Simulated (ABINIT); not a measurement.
# A GW chain in ABINIT: K2Te (Fm-3m), part 2 of 3

Aim: the G0W0 gap of K2Te (Fm-3m) on LDA, step by step.

ABINIT 10.8.3; LDA and many-body steps on it, plane waves. Known limits of the many-body steps: not at the basis limit; exchange with frozen shells missing; no spin-orbit coupling; coarse k mesh.

So far. Step 2 (Ground state): The gap is indirect, with the least direct gap 0.06 eV higher.

The database entry behind the starting cell differs from later determinations by our own check (0.1 to 0.3 % short, probably kX units), so it need not match the best structure at ambient conditions.

## Step 3: Bands along the symmetry lines

Level of this step: DFT, LDA, plane waves, norm-conserving pseudopotentials (ABINIT).

The cheap functional maps the bands first; the places of the edges decide which points the dearer methods must see.

run.abi reads:

```
acell 3*1.0 Angstrom
rprim 
  -0.000000000000 4.076000000000 4.076000000000
  4.076000000000 -0.000000000000 4.076000000000
  4.076000000000 4.076000000000 -0.000000000000
ntypat 2
znucl 19 52
natom 3
typat 1 1 2
xred 
  0.250000000000 0.250000000000 0.250000000000
  0.750000000000 0.750000000000 0.750000000000
  0.000000000000 0.000000000000 0.000000000000
pp_dirpath "pseudos"
pseudos "K.upf, Te.upf"
ecut 34
iscf -2
irdden 1
kptopt 0
nkpt 50
kpt 
  0.00000000 0.00000000 0.00000000
  0.06250000 0.00000000 0.06250000
  0.12500000 0.00000000 0.12500000
  0.18750000 0.00000000 0.18750000
  0.25000000 0.00000000 0.25000000
  0.31250000 0.00000000 0.31250000
  0.37500000 0.00000000 0.37500000
  0.43750000 0.00000000 0.43750000
  0.50000000 0.00000000 0.50000000
  0.51562500 0.03125000 0.51562500
  0.53125000 0.06250000 0.53125000
  0.54687500 0.09375000 0.54687500
  0.56250000 0.12500000 0.56250000
  0.57812500 0.15625000 0.57812500
  0.59375000 0.18750000 0.59375000
  0.60937500 0.21875000 0.60937500
  0.62500000 0.25000000 0.62500000
  0.37500000 0.37500000 0.75000000
  0.32812500 0.32812500 0.65625000
  0.28125000 0.28125000 0.56250000
  0.23437500 0.23437500 0.46875000
  0.18750000 0.18750000 0.37500000
  0.14062500 0.14062500 0.28125000
  0.09375000 0.09375000 0.18750000
  0.04687500 0.04687500 0.09375000
  0.00000000 0.00000000 0.00000000
  0.06250000 0.06250000 0.06250000
  0.12500000 0.12500000 0.12500000
  0.18750000 0.18750000 0.18750000
  0.25000000 0.25000000 0.25000000
  0.31250000 0.31250000 0.31250000
  0.37500000 0.37500000 0.37500000
  0.43750000 0.43750000 0.43750000
  0.50000000 0.50000000 0.50000000
  0.50000000 0.46875000 0.53125000
  0.50000000 0.43750000 0.56250000
  0.50000000 0.40625000 0.59375000
  0.50000000 0.37500000 0.62500000
  0.50000000 0.34375000 0.65625000
  0.50000000 0.31250000 0.68750000
  0.50000000 0.28125000 0.71875000
  0.50000000 0.25000000 0.75000000
  0.50000000 0.21875000 0.71875000
  0.50000000 0.18750000 0.68750000
  0.50000000 0.15625000 0.65625000
  0.50000000 0.12500000 0.62500000
  0.50000000 0.09375000 0.59375000
  0.50000000 0.06250000 0.56250000
  0.50000000 0.03125000 0.53125000
  0.50000000 0.00000000 0.50000000
istwfk *1
nband 24
nbdbuf 2
tolwfr 1e-08
nstep 40
prtwf 0
prtvol 0
indata_prefix "in"
outdata_prefix "out"
tmpdata_prefix "tmp"
```

On the command line:

```console
$ OMP_NUM_THREADS=1 mpirun -n 4 abinit run.abi > log
```

Numbers of over 12 decimals in the logs are rounded to 6 here.

What it wrote:

```text
.Version 10.8.3 of ABINIT. v10.8.2 released Aug 2026.

 Symmetries : space group Fm -3 m (#225); Bravais cF (face-center cubic)
[... echo of the input left out ...]
== DATASET  1 ==================================================================
-   mpi_nproc: 4, omp_nthreads: 1 (-1 if OMP is not activated)

--- !DatasetInfo
iteration_state: {dtset: 1, }
dimensions: {natom: 3, nkpt: 50, mband: 24, nsppol: 1, nspinor: 1, nspden: 1, mpw: 8694, }
cutoff_energies: {ecut:  34.0, pawecutdg:  -1.0, }
electrons: {nelect:   3.40000000E+01, charge:   0.00000000E+00, occopt:   1.00000000E+00, tsmear:   1.00000000E-02, }

 Real(R)+Recip(G) space primitive vectors, cartesian coordinates (Bohr,Bohr^-1):
 R(1)=  0.0000000  7.7025237  7.7025237  G(1)= -0.0649138  0.0649138  0.0649138
 R(2)=  7.7025237  0.0000000  7.7025237  G(2)=  0.0649138 -0.0649138  0.0649138
 R(3)=  7.7025237  7.7025237  0.0000000  G(3)=  0.0649138  0.0649138 -0.0649138
 Unit cell volume ucvol=  9.1396407E+02 bohr^3
 Angles (23,13,12)=  6.00000000E+01  6.00000000E+01  6.00000000E+01 degrees

 getcut: wavevector=  0.0000  0.0000  0.0000  ngfft=  60  60  60
         ecut(hartree)=     34.000   => boxcut(ratio)=   2.09845

--- Pseudopotential description ------------------------------------------------
- K Generated using ONCVPSP code by D. R. Hamann
- 19.00000   9.00000  180309                  znucl, zion, pspdat
12 -1012 2 -1 2170                            pspcod,pspxc,lmax,lloc,mmax
     nproj     2     2     2
  pspatm : epsatm=    8.21740868
         --- l  ekb(1:nproj) -->
             0   10.940065    0.829722
             1    4.437415    0.568178
             2   -3.386874   -1.066382
 pspatm: atomic psp has been read  and splines computed

- Te Generated using ONCVPSP code by D. R. Hamann
- 52.00000  16.00000  180309                  znucl, zion, pspdat
12 -1012 2 -1 1278                            pspcod,pspxc,lmax,lloc,mmax
     nproj     2     2     2
  pspatm : epsatm=   36.15519577
         --- l  ekb(1:nproj) -->
[...]
pspatm: atomic psp has been read  and splines computed

--------------------------------------------------------------------------------

================================================================================
 prteigrs : about to open file out_EIG
 Non-SCF case, kpt    1 (  0.00000  0.00000  0.00000), residuals and eigenvalues=
  2.16E-09  4.57E-09  5.20E-09  2.32E-09  9.45E-09  7.92E-09  5.97E-09  2.50E-09
  7.69E-09  9.23E-09  5.14E-09  4.79E-09  7.17E-09  7.35E-09  4.20E-09  6.70E-09
  6.86E-09  4.23E-09  5.15E-09  6.65E-09  6.41E-09  7.84E-09  8.04E-09  6.70E-09
 -1.2253E+00 -1.2253E+00 -1.2253E+00 -1.2252E+00 -1.2252E+00 -1.0425E+00
 -1.0414E+00 -4.4508E-01 -4.4508E-01 -4.4508E-01 -4.4091E-01 -4.4091E-01
 -4.4091E-01 -2.8659E-01  2.8780E-02  2.8780E-02  2.8780E-02  1.0301E-01
[...]
Non-SCF case, kpt    2 (  0.06250  0.00000  0.06250), residuals and eigenvalues=
[...]
Non-SCF case, kpt    3 (  0.12500  0.00000  0.12500), residuals and eigenvalues=
[...]
Non-SCF case, kpt   49 (  0.50000  0.03125  0.53125), residuals and eigenvalues=
[...]
Non-SCF case, kpt   50 (  0.50000  0.00000  0.50000), residuals and eigenvalues=
[...]
-4.3975E-01 -2.8028E-01  7.4977E-04  3.0105E-02  3.0105E-02  1.4063E-01
  1.8288E-01  2.4614E-01  2.5947E-01  2.6898E-01  2.6898E-01  2.8374E-01

--- !ResultsGS
iteration_state: {dtset: 1, }
comment   : Summary of ground state results
lattice_vectors:
- [ -0.0000000,   7.7025237,   7.7025237, ]
- [  7.7025237,  -0.0000000,   7.7025237, ]
- [  7.7025237,   7.7025237,  -0.0000000, ]
lattice_lengths: [  10.89301,   10.89301,   10.89301, ]
lattice_angles: [ 60.000,  60.000,  60.000, ] # degrees, (23, 13, 12)
lattice_volume:   9.1396407E+02
convergence: {deltae:  0.000E+00, res2:  0.000E+00, residm:  9.996E-09, diffor:  0.000E+00, }
etotal    :  -1.64586413E+02
entropy   :   0.00000000E+00
fermie    :   3.09323110E-02
cartesian_stress_tensor: null
pressure_GPa: null
xred      :
- [  2.5000E-01,   2.5000E-01,   2.5000E-01,  K]
- [  7.5000E-01,   7.5000E-01,   7.5000E-01,  K]
- [  0.0000E+00,   0.0000E+00,   0.0000E+00, Te]
cartesian_forces: null
force_length_stats: {min: null, max: null, mean: null, }

 Integrated electronic density in atomic spheres:
 ------------------------------------------------
 Atom  Sphere_radius  Integrated_density
[...]
================================================================================

 ----iterations are completed or convergence reached----

 Mean square residual over all n,k,spin=   60.902E-10; max=  99.962E-10
 reduced coordinates (array xred) for    3 atoms
[...]
0.750000000000      0.750000000000      0.750000000000
       0.000000000000      0.000000000000      0.000000000000

 cartesian coordinates (angstrom) at end:
    1      2.038000     2.038000     2.038000
    2      6.114000     6.114000     6.114000
    3      0.000000     0.000000     0.000000
 length scales=  1.889726125908  1.889726125908  1.889726125908 bohr
              =  1.000000000000  1.000000000000  1.000000000000 angstroms
 prteigrs : about to open file out_EIG
 Eigenvalues (hartree) for nkpt=  50  k points:
 kpt#   1, nband= 24, wtk=  1.00000, kpt=  0.0000  0.0000  0.0000 (reduced coord)
[...]
kpt#   2, nband= 24, wtk=  1.00000, kpt=  0.0625  0.0000  0.0625 (reduced coord)
[...]
kpt#   3, nband= 24, wtk=  1.00000, kpt=  0.1250  0.0000  0.1250 (reduced coord)
[...]
kpt#  49, nband= 24, wtk=  1.00000, kpt=  0.5000  0.0313  0.5313 (reduced coord)
[...]
kpt#  50, nband= 24, wtk=  1.00000, kpt=  0.5000  0.0000  0.5000 (reduced coord)
[...]
-0.44611   -0.44611   -0.44026   -0.44026   -0.43975   -0.28028    0.00075    0.03011
   0.03011    0.14063    0.18288    0.24614    0.25947    0.26898    0.26898    0.28374

== END DATASET(S) ==============================================================
================================================================================

 -outvars: echo values of variables after computation  --------
            nband          24
             nkpt          50
          spgroup         225
 [... the other variables as echoed above ...]

 Calculation completed.
```

This step gave:

| Quantity | Value |
| --- | --- |
| gap | 1.961 eV |
| k of the valence top | 0.2812, 0.2812, 0.5625 |
| k of the conduction bottom | 0, 0, 0 |
| least direct gap | 2.020 eV |

The gap is 1.961 eV, as in the run before at this level.

The electronic bands at the labelled points (eV, zero at the top of the highest filled band):

```
    point  band 14  band 15  band 16  band 17  band 18  band 19  band 20  band 21
        Γ    -8.64    -0.06    -0.06    -0.06     1.96     4.85     4.85     6.39
        X    -8.47    -0.82    -0.02    -0.02     2.98     4.13     5.86     6.22
        U    -8.47    -0.63    -0.29    -0.01     3.28     4.44     5.59     5.69
jump to K    -8.47    -0.63    -0.29    -0.01     3.28     4.44     5.59     5.69
        Γ    -8.64    -0.06    -0.06    -0.06     1.96     4.85     4.85     6.39
        L    -8.51    -0.75     0.00     0.00     3.78     4.49     4.87     4.87
        W    -8.47    -0.46    -0.46    -0.05     3.29     4.90     4.90     5.48
        X    -8.47    -0.82    -0.02    -0.02     2.98     4.13     5.86     6.22
```

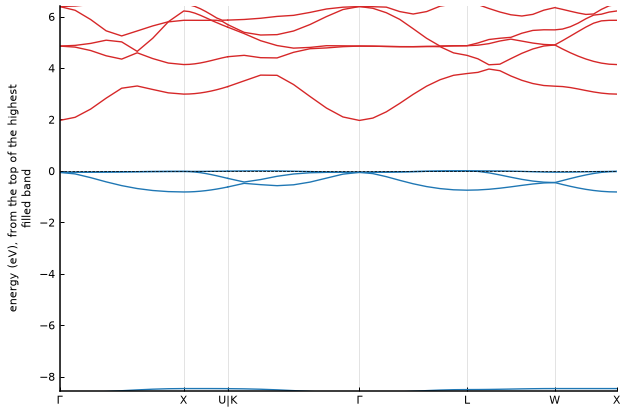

Electronic bands along the path; lines of filled and empty bands in two colours.

## Step 4: Empty states on the mesh, 2×2×2 mesh, 91 bands

The sums over transitions need many empty states on a uniform mesh; this step solves for them.

run.abi reads:

```
acell 3*1.0 Angstrom
rprim 
  -0.000000000000 4.076000000000 4.076000000000
  4.076000000000 -0.000000000000 4.076000000000
  4.076000000000 4.076000000000 -0.000000000000
ntypat 2
znucl 19 52
natom 3
typat 1 1 2
xred 
  0.250000000000 0.250000000000 0.250000000000
  0.750000000000 0.750000000000 0.750000000000
  0.000000000000 0.000000000000 0.000000000000
pp_dirpath "pseudos"
pseudos "K.upf, Te.upf"
ecut 34
ngkpt 2 2 2
nshiftk 1
shiftk 0 0 0
kptopt 1
chksymbreak 0
iscf -2
irdden 1
istwfk *1
nband 91
nbdbuf 8
tolwfr 1e-09
nstep 60
prtvol 0
indata_prefix "in"
outdata_prefix "out"
tmpdata_prefix "tmp"
```

What it wrote:

```text
.Version 10.8.3 of ABINIT. v10.8.2 released Aug 2026.

 Symmetries : space group Fm -3 m (#225); Bravais cF (face-center cubic)
[... echo of the input left out ...]
== DATASET  1 ==================================================================
-   mpi_nproc: 4, omp_nthreads: 1 (-1 if OMP is not activated)
-    --> not optimal distribution: autoparal keyword recommended in input file <--

--- !DatasetInfo
iteration_state: {dtset: 1, }
dimensions: {natom: 3, nkpt: 3, mband: 91, nsppol: 1, nspinor: 1, nspden: 1, mpw: 8694, }
cutoff_energies: {ecut:  34.0, pawecutdg:  -1.0, }
electrons: {nelect:   3.40000000E+01, charge:   0.00000000E+00, occopt:   1.00000000E+00, tsmear:   1.00000000E-02, }

 Real(R)+Recip(G) space primitive vectors, cartesian coordinates (Bohr,Bohr^-1):
 R(1)=  0.0000000  7.7025237  7.7025237  G(1)= -0.0649138  0.0649138  0.0649138
 R(2)=  7.7025237  0.0000000  7.7025237  G(2)=  0.0649138 -0.0649138  0.0649138
 R(3)=  7.7025237  7.7025237  0.0000000  G(3)=  0.0649138  0.0649138 -0.0649138
 Unit cell volume ucvol=  9.1396407E+02 bohr^3
 Angles (23,13,12)=  6.00000000E+01  6.00000000E+01  6.00000000E+01 degrees

 getcut: wavevector=  0.0000  0.0000  0.0000  ngfft=  60  60  60
         ecut(hartree)=     34.000   => boxcut(ratio)=   2.09845

--- Pseudopotential description ------------------------------------------------
- K Generated using ONCVPSP code by D. R. Hamann
- 19.00000   9.00000  180309                  znucl, zion, pspdat
12 -1012 2 -1 2170                            pspcod,pspxc,lmax,lloc,mmax
     nproj     2     2     2
  pspatm : epsatm=    8.21740868
         --- l  ekb(1:nproj) -->
             0   10.940065    0.829722
             1    4.437415    0.568178
             2   -3.386874   -1.066382
 pspatm: atomic psp has been read  and splines computed

- Te Generated using ONCVPSP code by D. R. Hamann
- 52.00000  16.00000  180309                  znucl, zion, pspdat
12 -1012 2 -1 1278                            pspcod,pspxc,lmax,lloc,mmax
     nproj     2     2     2
  pspatm : epsatm=   36.15519577
         --- l  ekb(1:nproj) -->
[...]
pspatm: atomic psp has been read  and splines computed

--------------------------------------------------------------------------------

================================================================================
 prteigrs : about to open file out_EIG
 Non-SCF case, kpt    1 (  0.00000  0.00000  0.00000), residuals and eigenvalues=
  1.51E-10  1.21E-10  1.91E-10  1.26E-10  1.36E-10  2.06E-10  6.64E-10  2.18E-10
  2.99E-10  6.60E-10  8.17E-11  2.71E-10  5.71E-10  8.55E-10  7.16E-11  2.41E-10
  4.65E-10  1.81E-10  1.40E-10  3.53E-10  3.04E-10  4.98E-10  9.79E-10  2.35E-10
[...]
-1.2253E+00 -1.2253E+00 -1.2253E+00 -1.2252E+00 -1.2252E+00 -1.0425E+00
 -1.0414E+00 -4.4508E-01 -4.4508E-01 -4.4508E-01 -4.4091E-01 -4.4091E-01
 -4.4091E-01 -2.8659E-01  2.8780E-02  2.8780E-02  2.8780E-02  1.0301E-01
[...]
1.1264E+00  1.1264E+00  1.1558E+00  1.2063E+00  1.2531E+00  1.2531E+00
  1.2531E+00  1.2939E+00  1.2939E+00  1.2939E+00  1.3112E+00  1.3112E+00
  1.4003E+00
 prteigrs : prtvol=0 or 1, do not print more k-points.

--- !ResultsGS
iteration_state: {dtset: 1, }
comment   : Summary of ground state results
lattice_vectors:
- [ -0.0000000,   7.7025237,   7.7025237, ]
- [  7.7025237,  -0.0000000,   7.7025237, ]
- [  7.7025237,   7.7025237,  -0.0000000, ]
lattice_lengths: [  10.89301,   10.89301,   10.89301, ]
lattice_angles: [ 60.000,  60.000,  60.000, ] # degrees, (23, 13, 12)
lattice_volume:   9.1396407E+02
convergence: {deltae:  0.000E+00, res2:  0.000E+00, residm:  9.986E-10, diffor:  0.000E+00, }
etotal    :  -1.64586413E+02
entropy   :   0.00000000E+00
fermie    :   3.09323110E-02
cartesian_stress_tensor: null
pressure_GPa: null
xred      :
- [  2.5000E-01,   2.5000E-01,   2.5000E-01,  K]
- [  7.5000E-01,   7.5000E-01,   7.5000E-01,  K]
- [  0.0000E+00,   0.0000E+00,   0.0000E+00, Te]
cartesian_forces: null
force_length_stats: {min: null, max: null, mean: null, }

 Integrated electronic density in atomic spheres:
 ------------------------------------------------
 Atom  Sphere_radius  Integrated_density
[...]
================================================================================

 ----iterations are completed or convergence reached----

 Mean square residual over all n,k,spin=   45.933E-11; max=  99.855E-11
 reduced coordinates (array xred) for    3 atoms
[...]
0.000000000000      0.000000000000      0.000000000000

 cartesian coordinates (angstrom) at end:
    1      2.038000     2.038000     2.038000
    2      6.114000     6.114000     6.114000
    3      0.000000     0.000000     0.000000
 length scales=  1.889726125908  1.889726125908  1.889726125908 bohr
              =  1.000000000000  1.000000000000  1.000000000000 angstroms
 prteigrs : about to open file out_EIG
 Eigenvalues (hartree) for nkpt=   3  k points:
 kpt#   1, nband= 91, wtk=  0.12500, kpt=  0.0000  0.0000  0.0000 (reduced coord)
[...]
1.04468    1.04468    1.04468    1.11165    1.11165    1.11165    1.12639    1.12639
   1.15578    1.20626    1.25310    1.25310    1.25310    1.29392    1.29392    1.29392
   1.31120    1.31120    1.40029
 prteigrs : prtvol=0 or 1, do not print more k-points.

== END DATASET(S) ==============================================================
================================================================================

 -outvars: echo values of variables after computation  --------
            nband          91
             nkpt           3
          spgroup         225
 [... the other variables as echoed above ...]

 Calculation completed.
```

This step gave:

```yaml
gap: 1.961 eV
k_of_the_valence_top: 0.5, 0, 0
k_of_the_conduction_bottom: 0, 0, 0
least_direct_gap: 2.020 eV
k_points_computed: 3
lowest_point_of_the_top_converged_band_above_the_valence_top: 31.90 eV
```

On this mesh the gap is 1.961 eV.

## Step 5: Screening, 2×2×2 mesh, 83 bands, screening to 98 eV

The RPA dielectric matrix is built and inverted for each q.

This step: RPA screening on LDA, plane waves, norm-conserving pseudopotentials.

Edit run.abi of step 4 so:

```diff
@@ -21,10 +21,11 @@
 chksymbreak 0
-iscf -2
-irdden 1
 istwfk *1
-nband 91
-nbdbuf 8
-tolwfr 1e-09
-nstep 60
-prtvol 0
+occopt 1
+irdwfk 1
+optdriver 3
+nband 83
+ecuteps 3.6
+inclvkb 2
+awtr 1
+symchi 1
 indata_prefix "in"
```

What it wrote:

```text
.Version 10.8.3 of ABINIT. v10.8.2 released Aug 2026.

 Symmetries : space group Fm -3 m (#225); Bravais cF (face-center cubic)
[... echo of the input left out ...]
== DATASET  1 ==================================================================
-   mpi_nproc: 4, omp_nthreads: 1 (-1 if OMP is not activated)

--- !DatasetInfo
iteration_state: {dtset: 1, }
dimensions: {natom: 3, nkpt: 3, mband: 83, nsppol: 1, nspinor: 1, nspden: 1, mpw: 8694, }
cutoff_energies: {ecut:  34.0, pawecutdg:  -1.0, }
electrons: {nelect:   3.40000000E+01, charge:   0.00000000E+00, occopt:   1.00000000E+00, tsmear:   1.00000000E-02, }

 SCREENING: Calculation of the susceptibility and dielectric matrices

 Based on a program developped by R.W. Godby, V. Olevano, G. Onida, and L. Reining.
 Incorporated in ABINIT by V. Olevano, G.-M. Rignanese, and M. Torrent.
.Using double precision arithmetic ; gwpc =  8

[... cell and pseudopotentials left out ...]
--------------------------------------------------------------------------------

 ==== K-mesh for the wavefunctions ====
 Number of points in the irreducible wedge :     3
[... list of points left out ...]
 Together with 48 symmetry operations and time-reversal symmetry
 yields     8 points in the full Brillouin Zone.

 ==== Q-mesh for the screening function ====
 Number of points in the irreducible wedge :     3
[... list of points left out ...]
 Together with 48 symmetry operations and time-reversal symmetry
 yields     8 points in the full Brillouin Zone.

 setmesh: FFT mesh size selected  =    40x   40x   40
          total number of points  =        64000

 vcoul_init : cutoff-mode = AUXILIARY_FUNCTION
 q-points for optical limit:   1
     1)      0.000010    0.000020    0.000030

- screening: taking advantage of time-reversal symmetry
- Maximum band index for partially occupied states nbvw = 17
- Remaining bands to be divided among processors   nbcw = 66
- Number of bands treated by each node ~16

 Number of electrons calculated from density =   34.0000; Expected =   34.0000
 average of density, n =  0.037201
 r_s =    1.8583
 omega_plasma =   18.6050 [eV]

 calculating chi0 at frequencies [eV] :
  1    0.000000E+00    0.000000E+00
  2    0.000000E+00    1.860504E+01

--------------------------------------------------------------------------------
  q-point number  1        q = ( 0.000000, 0.000000, 0.000000) [r.l.u.]
--------------------------------------------------------------------------------
[... chi0 elements left out ...]
 For q-point:  0.000010 0.000020 0.000030
  dielectric constant =   5.1627
  dielectric constant without local fields =   6.3793

  Average fulfillment of the sum rule on Im[epsilon] for q-point    1 :     48.86  [%]
[... wings left out ...]
  q-point number  2        q = ( 0.500000, 0.000000, 0.000000) [r.l.u.]
--------------------------------------------------------------------------------
[... chi0 elements left out ...]
  Average fulfillment of the sum rule on Im[epsilon] for q-point    2 :     55.28  [%]

 [... 1 further q-points ...]
```

This step gave:

| Item | Value |
| --- | --- |
| ε∞ with local fields, on this mesh, along the program's q direction | 5.163 |
| the same without local fields | 6.379 |
| plasma frequency | 18.61 eV |
| plane waves in the screening matrix | 307 |

Local fields lower ε∞ by 19 %. On a Γ-centred mesh this coarse the value itself is usually too large, while a short band sum pulls it down.

(Part 2 of 3 ends here.)

[Paths, hosts, dates, memory and timing lines, banners, echoed tables and standing remarks are left out of the program output.]

[Logs are printed without paths, hosts, clocks, repeated set-up lines and the standing remarks that a program may print on its own settings, such as how far it seeks lower states.]

[Runs of the session that timed out or met a known fault of the program may be left out.]

[Hosts, paths, dates, database ids (printed as entryN), source tags and the programs' standing remarks are cut or masked in the printed files.]

[G0W0 gaps are taken among the corrected bands and points alone; a level outside them can change the order at an edge.]

[Where the unnamed code stands beside ABINIT at settings called matched, ABINIT's density can come from a denser mesh and the files from another edition; pairs whose starting gaps differed by over 0.03 eV were left out, so agreement reads better than it is.]
